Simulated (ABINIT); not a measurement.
BN (Qingsongite), treated twice.

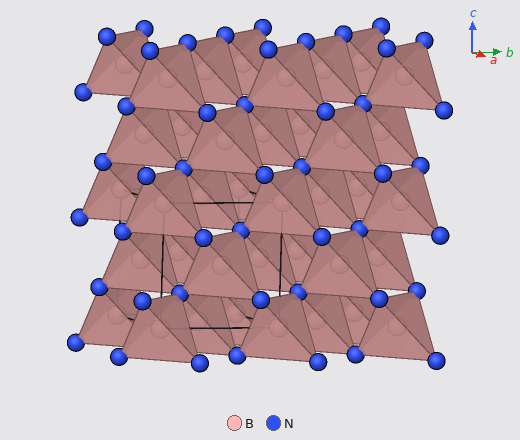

The structure (boron pink, nitrogen blue). 1×2×2 conventional cells are drawn. Some periodic images of atoms are drawn too.

```
B N
1.0
     0.00000    1.80750    1.80750
     1.80750    0.00000    1.80750
     1.80750    1.80750    0.00000
B N
1 1
Direct
  0.00000 0.00000 0.00000
  0.25000 0.25000 0.25000
```

The cell and positions come from the Crystallography Open Database and are kept as given unless a step says otherwise.

The first (ABINIT, G0W0 on PBE, norm-conserving files, 8×8×8 mesh, 68 bands, screening to 244.9 eV, Godby-Needs plasmon pole) moved the gap on the mesh from 4.53 eV to 6.01 eV.

What gap does the second give (ABINIT, G0W0 on PBE, norm-conserving files, 8×8×8 mesh, 68 bands, screening to 244.9 eV, contour deformation)?

6.08 eV, that is +0.07 eV from the first. These two treatments agree here; that need not hold for other pole counts or grids.

Measured cost of this study's runs, whether or not they are used above (ABINIT, PBE, BN, 2 atoms, cutoff 36 Ha), all on 8 MPI ranks of Arm Neoverse V2, shared host:

| run | k-mesh | bands | screening cutoff | frequencies | wall time |
| --- | --- | --- | --- | --- | --- |
| SCF | 10×10×10 | – | – | – | 2.9 s |
| states at fixed density | 8×8×8 | 76 | – | – | 4.4 s |
| screening | 8×8×8 | 68 | 9 Ha | plasmon pole | 19 s |
| G0W0 self-energy | 8×8×8 | 68 | 9 Ha | plasmon pole | 3.9 min |
| screening | 8×8×8 | 68 | 9 Ha | – | 36 s |
| G0W0 self-energy | 8×8×8 | 68 | 9 Ha | contour deformation | 2.5 min |

Each time is that of one step. Some steps read the files of earlier runs, which need not all be listed here.

[Paths, hosts, dates, memory and timing lines, banners, echoed tables and standing remarks are left out of the program output.]

[Logs are printed without paths, hosts, clocks, repeated set-up lines and the standing remarks that a program may print on its own settings, such as how far it seeks lower states.]

[Runs of the session that timed out or met a known fault of the program may be left out.]

[Hosts, paths, dates, database ids (printed as entryN), source tags and the programs' standing remarks are cut or masked in the printed files.]

[G0W0 gaps are taken among the corrected bands and points alone; a level outside them can change the order at an edge.]

[Where the unnamed code stands beside ABINIT at settings called matched, ABINIT's density can come from a denser mesh and the files from another edition; pairs whose starting gaps differed by over 0.03 eV were left out, so agreement reads better than it is.]
